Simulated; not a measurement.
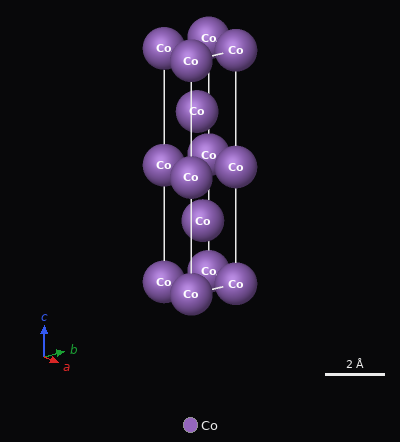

Figure 1. The structure as given in the input (spheres-only view of the cell of the calculation, seen slightly off an axis).

**Co: single-point calculation**

Co (P6₃/mmc, 4 atoms in the cell), computed with DFT, PBE, PAW with the program's default frozen-core files, scalar-relativistic.

The structure derives from a Materials Project entry. It belongs to a series of runs on one base structure; here: parallel moments on spinors, PAW files. Figures and captions count atoms from 1; the log counts them from 0 in places.

Input
```yaml
crystal:
  lattice:
    - [2.4705617809, 0.0, 0.0]
    - [-1.2352808905, 2.1395692639, 0.0]
    - [0.0, 0.0, 8.0882338]
  atoms:
    - { symbol: Co, position: [0.0, 0.0, 0.0], spin: 1.7, spin_axis: [0.0, 0.0, 1.0] }
    - { symbol: Co, position: [0.3333333333, 0.6666666667, 0.25], spin: 1.7, spin_axis: [0.0, 0.0, 1.0] }
    - { symbol: Co, position: [0.0, 0.0, 0.5], spin: 1.7, spin_axis: [0.0, 0.0, 1.0] }
    - { symbol: Co, position: [0.6666666667, 0.3333333333, 0.75], spin: 1.7, spin_axis: [0.0, 0.0, 1.0] }
magnetization:
  noncollinear: true
kpoints:
  mp_grid: { grid: [13, 13, 4] }
scf:
  occupations: { method: fermi_dirac, width: 0.05 }
  lower_state_search: "off"
hamiltonian:
  xc: pbe
  pseudopotentials: { kind: paw }
output:
  eigenvalues: false
```

Hardware: 2 threads of Arm Neoverse V1, 24 GiB of memory available, shared host.

Command:
```bash
dft run input.yaml --threads 2 --pin off --max-ram 6144MiB --backend cpu --events-out ev --progress --plain --runs-dir out
```

Output
```
settings of this run that can trade accuracy for cost: output.eigenvalues: false. Do not mix this run's numbers with those of runs without the same settings; the input reference describes each key
Engine: dft, aarch64-unknown-linux-gnu
Pseudopotentials: kind: paw
Pseudopotential: Co, paw, valence charge 17, recommended cutoff 420 eV (normal), Co.paw
Functional definition: PBE
  parameter kappa = 0.804
  parameter beta = 0.06672455060314922
  exchange = pbe_x(kappa = kappa, mu = beta*pi^2/3)
  correlation = pbe_c(beta = beta)
Crystal: 4 atoms, lattice volume = 42.754 Å³
Basis set: ecut = 420 eV, 813 PW (Γ)
Bands: 82, of which v1, the nominal top of the filled ones, is band 68 counted from 1 (67 counted from 0)
Symmetry: 24 space group operations + 24 with time reversal
Moments: of one size on atoms that these operations exchange, one fixing the others by the rotation that the starting moments gave each, and all in one plane where the starting moments lie in one or along one axis (crystal.symmetry.detect: false holds none)
k-points: 63 of 676
Non-local potential: Co, projectors of the file, l = 0: 3, l = 1: 2, l = 2: 3, l = 3: 1
PAW form: soft (Blöchl's): semilocal exchange-correlation on the pseudo side does not see the compensation charge
PAW one-centre angular grid: Co, 590 points (default); XC on 64 Gauss nodes
Initial density: superposition of atomic densities (chi_scale 0.1, normalization cell)
Starting moments: Σ|m| = 6.8 μB on 4 of 4 sites
Initial wavefunctions: pseudopotential atomic-orbital guess
Functional: x = pbe(κ = 0.804, μ = 0.2195149727645171), c = pbe(β = 0.06672455060314922)
iter 1 solved again at ethr=8.02e-4 eV; its pass at ethr=3.10e-3 eV (dr2=5.45e-1 eV) is discarded
SCF iter   1: F=—  HF=-20504.370196 eV  |F-HF|=—  |Δ(HF+E_count)|=         —  Δρ=7.06e-2  dr2=5.48e-1  dr2_m=4.88e-1  ethr=8.02e-4  |M|=6.39e0 ∫|m|=6.52e0 μB  |m|>n=0.0e0 m-floor=0.0e0 τ_xc=0.0e0  β_m=1.00  ⟨swp⟩=1.7  Hψ=20832  notcnv=0
preconditioner: auto → Kerker (q_TF=auto, 2.948 Å⁻¹)  [metal: Δε(μ)=0.010 eV  Ē_g=5.274 eV  σ=0.050 eV  W_gap=0.05  n_scr=12 (ndim 8)  ℏωp=34.1 eV  f_vac=0.000  D(μ)=3.58/eV (n_scr^D=52)]
spin=Noncollinear: Kerker preconditioning applied to the charge; magnetization (m_x, m_y, m_z) channels mix plain (no charge-response kernel on spin).
SCF iter   2: F=—  HF=-20504.351656 eV  |F-HF|=—  |Δ(HF+E_count)|=   1.85e-2  Δρ=2.21e-2  dr2=9.80e-2  dr2_m=4.77e-2  ethr=8.02e-4  |M|=6.39e0 ∫|m|=6.79e0 μB  |m|>n=0.0e0 m-floor=0.0e0 τ_xc=0.0e0  β_m=1.00  ⟨swp⟩=2.0  Hψ=8318  notcnv=0
SCF iter   3: F=—  HF=-20504.393613 eV  |F-HF|=—  |Δ(HF+E_count)|=   4.20e-2  Δρ=1.53e-2  dr2=8.01e-2  dr2_m=1.30e-2  ethr=1.44e-4  |M|=6.40e0 ∫|m|=6.89e0 μB  |m|>n=0.0e0 m-floor=0.0e0 τ_xc=0.0e0  β_m=0.30  ⟨swp⟩=2.0  Hψ=8754  notcnv=0  defer=100
SCF iter   4: F=—  HF=-20504.490822 eV  |F-HF|=—  |Δ(HF+E_count)|=   9.72e-2  Δρ=7.92e-3  dr2=9.06e-3  dr2_m=6.15e-3  ethr=1.18e-4  |M|=6.41e0 ∫|m|=6.93e0 μB  |m|>n=0.0e0 m-floor=0.0e0 τ_xc=0.0e0  β_m=1.00  ⟨swp⟩=2.0  Hψ=5707  notcnv=0  defer=108
SCF iter   5: F=—  HF=-20504.540363 eV  |F-HF|=—  |Δ(HF+E_count)|=   4.95e-2  Δρ=6.19e-3  dr2=1.04e-2  dr2_m=6.10e-4  ethr=1.33e-5  |M|=6.41e0 ∫|m|=6.97e0 μB  |m|>n=0.0e0 m-floor=0.0e0 τ_xc=0.0e0  β_m=1.00  ⟨swp⟩=2.0  Hψ=10120  notcnv=0  defer=108
SCF iter   6: F=—  HF=-20504.566155 eV  |F-HF|=—  |Δ(HF+E_count)|=   2.58e-2  Δρ=3.42e-3  dr2=2.99e-3  dr2_m=7.62e-4  ethr=1.33e-5  |M|=6.42e0 ∫|m|=7.00e0 μB  |m|>n=0.0e0 m-floor=0.0e0 τ_xc=0.0e0  β_m=0.30  ⟨swp⟩=2.4  Hψ=9167  notcnv=0  defer=108
SCF iter   7: F=—  HF=-20504.581362 eV  |F-HF|=—  |Δ(HF+E_count)|=   1.52e-2  Δρ=3.09e-3  dr2=3.99e-4  dr2_m=9.33e-4  ethr=4.40e-6  |M|=6.43e0 ∫|m|=7.01e0 μB  |m|>n=0.0e0 m-floor=0.0e0 τ_xc=0.0e0  β_m=1.00  ⟨swp⟩=2.0  Hψ=9272  notcnv=0  defer=108
SCF iter   8: F=—  HF=-20504.589752 eV  |F-HF|=—  |Δ(HF+E_count)|=   8.39e-3  Δρ=2.50e-3  dr2=1.11e-3  dr2_m=1.40e-4  ethr=5.86e-7  |M|=6.43e0 ∫|m|=7.03e0 μB  |m|>n=0.0e0 m-floor=0.0e0 τ_xc=0.0e0  β_m=1.00  ⟨swp⟩=2.0  Hψ=9513  notcnv=0  defer=108
SCF iter   9: F=—  HF=-20504.594654 eV  |F-HF|=—  |Δ(HF+E_count)|=   4.90e-3  Δρ=7.78e-4  dr2=7.91e-5  dr2_m=5.94e-5  ethr=5.86e-7  |M|=6.44e0 ∫|m|=7.04e0 μB  |m|>n=0.0e0 m-floor=0.0e0 τ_xc=0.0e0  β_m=0.30  ⟨swp⟩=2.0  Hψ=8376  notcnv=0  defer=108
Mixer restart at iter 9: flushing history
spin-set hold released at iteration 9 (site moments contracting): the magnetisation degrees of freedom join the quasi-Newton model from the next iteration; the mixer history was flushed
SCF iter  10: F=—  HF=-20504.597829 eV  |F-HF|=—  |Δ(HF+E_count)|=   3.18e-3  Δρ=1.03e-3  dr2=6.95e-5  dr2_m=1.04e-4  ethr=1.16e-7  |M|=6.44e0 ∫|m|=7.05e0 μB  |m|>n=0.0e0 m-floor=0.0e0 τ_xc=0.0e0  β_m=0.65  ⟨swp⟩=2.0  Hψ=9369  notcnv=0  defer=108
SCF iter  11: F=—  HF=-20504.601192 eV  |F-HF|=—  |Δ(HF+E_count)|=   3.36e-3  Δρ=8.85e-4  dr2=2.46e-5  dr2_m=7.67e-5  ethr=1.02e-7  |M|=6.45e0 ∫|m|=7.07e0 μB  |m|>n=0.0e0 m-floor=0.0e0 τ_xc=0.0e0  β_m=0.82  ⟨swp⟩=2.5  Hψ=9700  notcnv=0  defer=108
SCF iter  12: F=—  HF=-20504.601267 eV  |F-HF|=—  |Δ(HF+E_count)|=   7.50e-5  Δρ=1.61e-3  dr2=9.17e-4  dr2_m=8.33e-5  ethr=3.62e-8  |M|=6.45e0 ∫|m|=7.08e0 μB  |m|>n=0.0e0 m-floor=0.0e0 τ_xc=0.0e0  β_m=0.61  ⟨swp⟩=2.0  Hψ=9696  notcnv=0  defer=107  recentre
SCF iter  13: F=—  HF=-20504.601233 eV  |F-HF|=—  |Δ(HF+E_count)|=   3.34e-5  Δρ=9.30e-4  dr2=3.15e-4  dr2_m=2.58e-5  ethr=3.62e-8  |M|=6.45e0 ∫|m|=7.08e0 μB  |m|>n=0.0e0 m-floor=0.0e0 τ_xc=0.0e0  β_m=0.45  ⟨swp⟩=2.0  Hψ=9501  notcnv=0  defer=107
SCF iter  14: F=—  HF=-20504.601221 eV  |F-HF|=—  |Δ(HF+E_count)|=   1.29e-5  Δρ=9.40e-5  dr2=1.97e-6  dr2_m=4.25e-7  ethr=3.62e-8  |M|=6.45e0 ∫|m|=7.08e0 μB  |m|>n=0.0e0 m-floor=0.0e0 τ_xc=0.0e0  β_m=0.52  ⟨swp⟩=2.0  Hψ=7246  notcnv=0  defer=107
SCF iter  15: F=—  HF=-20504.601221 eV  |F-HF|=—  |Δ(HF+E_count)|=   9.66e-8  Δρ=3.86e-5  dr2=3.67e-7  dr2_m=5.17e-8  ethr=2.90e-9  |M|=6.45e0 ∫|m|=7.08e0 μB  |m|>n=0.0e0 m-floor=0.0e0 τ_xc=0.0e0  β_m=0.76  ⟨swp⟩=1.5  Hψ=5188  notcnv=0  defer=107
SCF iter  16: F=—  HF=-20504.601221 eV  |F-HF|=—  |Δ(HF+E_count)|=   5.87e-8  Δρ=2.18e-5  dr2=1.44e-7  dr2_m=1.61e-8  ethr=5.40e-10  |M|=6.45e0 ∫|m|=7.08e0 μB  |m|>n=0.0e0 m-floor=0.0e0 τ_xc=0.0e0  β_m=0.88  ⟨swp⟩=2.0  Hψ=9092  notcnv=0  defer=107
SCF iter  17: F=-20504.601221 eV  HF=-20504.601221 eV  |F-HF|=2.59e-9  |Δ(HF+E_count)|=   4.04e-9  Δρ=3.34e-6  dr2=2.71e-9  dr2_m=8.53e-11  ethr=1.47e-10  |M|=6.45e0 ∫|m|=7.08e0 μB  |m|>n=0.0e0 m-floor=0.0e0 τ_xc=0.0e0  ⟨swp⟩=2.0  Hψ=9734  notcnv=0
SCF 1 converged in 17 iterations: F = -20504.601221 eV  dr2 = 2.71e-9
  greatest PAW one-centre occupation: 1.000 electrons in one spin orbital (limit 2), on the Co atom at site 3 (counted from 0), in its partial waves of l = 0
```

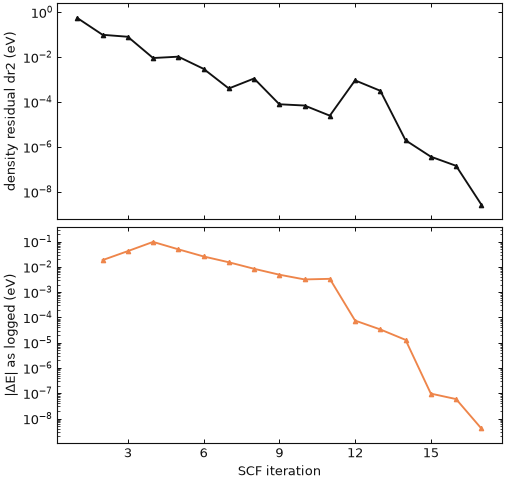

Figure 2. Convergence of the self-consistent field: density residual dr2 and size of the energy change against the SCF iteration. The residual falls unevenly and jumps up by a factor of two or more 2 times on the way down.

```
SCF converged after 17 iterations
Stability not checked: this state was not tested for a lower state beside it, because this non-collinear magnet's GGA is evaluated by the locally collinear projection, under which the energy is not smooth in the magnetisation (locally_collinear_gga; see scf.lower_state_search)
Magnetization: |M| = 6.4507 μB,  M = (+0.0000, +0.0000, +6.4507) μB
Absolute magnetization: 7.0806 μB (∫|m|, with the PAW one-centre terms)
Moment direction: held on its axis by an average over the rotations of spin about it
  site 0: m = (+0.0000, +0.0000, +1.6758) μB, |m| = 1.6758 μB  (R = 1.02 Å)
  site 1: m = (+0.0000, +0.0000, +1.6935) μB, |m| = 1.6935 μB  (R = 1.02 Å)
  site 2: m = (+0.0000, +0.0000, +1.6758) μB, |m| = 1.6758 μB  (R = 1.02 Å)
  site 3: m = (+0.0000, +0.0000, +1.6935) μB, |m| = 1.6935 μB  (R = 1.02 Å)
Free energy (F): -20504.601221 eV
Harris-Foulkes:  -20504.601221 eV  (|F-HF|=2.59e-9)
Internal energy: -20504.574298 eV  (E = F + TS)
E sigma→0 (E₀):  -20504.587759 eV
Entropy (-TS):   -0.026923 eV (-6.731 meV/atom)
Fermi energy:    19.105300 eV
--- Per-component energies (eV) ---
  E_band       = -954.085273
  E_kinetic    = 1816.467476
  E_local      = -11243.166441  (includes V_loc(G=0)·N_el)
  E_nonlocal   = 1816.245154
  E_hartree    = 4716.218126
  E_xc         = -636.778411
  E_vxc        = -821.778540  (∫ρ·V_xc dr)
  E_paw        = -6060.699337  (= ΣΔE_a)
  E_vpaw       = -1954.295635  (= ΣTr[D̂ρ^β])
  E_aug_tail   = 0.000336  (compensation charges beyond the density's cutoff)
  E_ewald      = -10912.861201
  E_smearing   = -0.026923  (= −TS)
  E_closure    = -0.000000  (closes the sum)
  Σ components = -20504.601221   (vs F -20504.601221, Δ=0.00e0)
settings of this run that can trade accuracy for cost: output.eigenvalues: false. Do not mix this run's numbers with those of runs without the same settings; the input reference describes each key
```

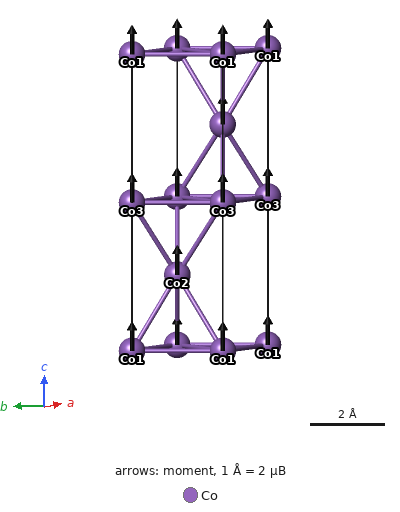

Figure 3. Magnetic moments of the sites as black arrows (ball-and-stick view of the cell of the calculation, seen at an oblique angle; atoms are numbered from 1 in the order of the input); small moments hardly show. Site moments: Co2, Co4 (1.64 μB); Co1, Co3 (1.63 μB). They are counted near the atoms and needn't add up to the moment of the cell.

Summary

- outcome: converged
- space group (tolerance 0.01 Å): P6₃/mmc (194)
- electrons treated: 68
- free energy: −20504.6012 eV
- Fermi energy: 19.105 eV
- net moment of the cell: 6.45 μB
- integrated absolute moment: 7.08 μB
- wall time: 45 s (CPU time 90 s)
- peak memory: 0.61 GiB
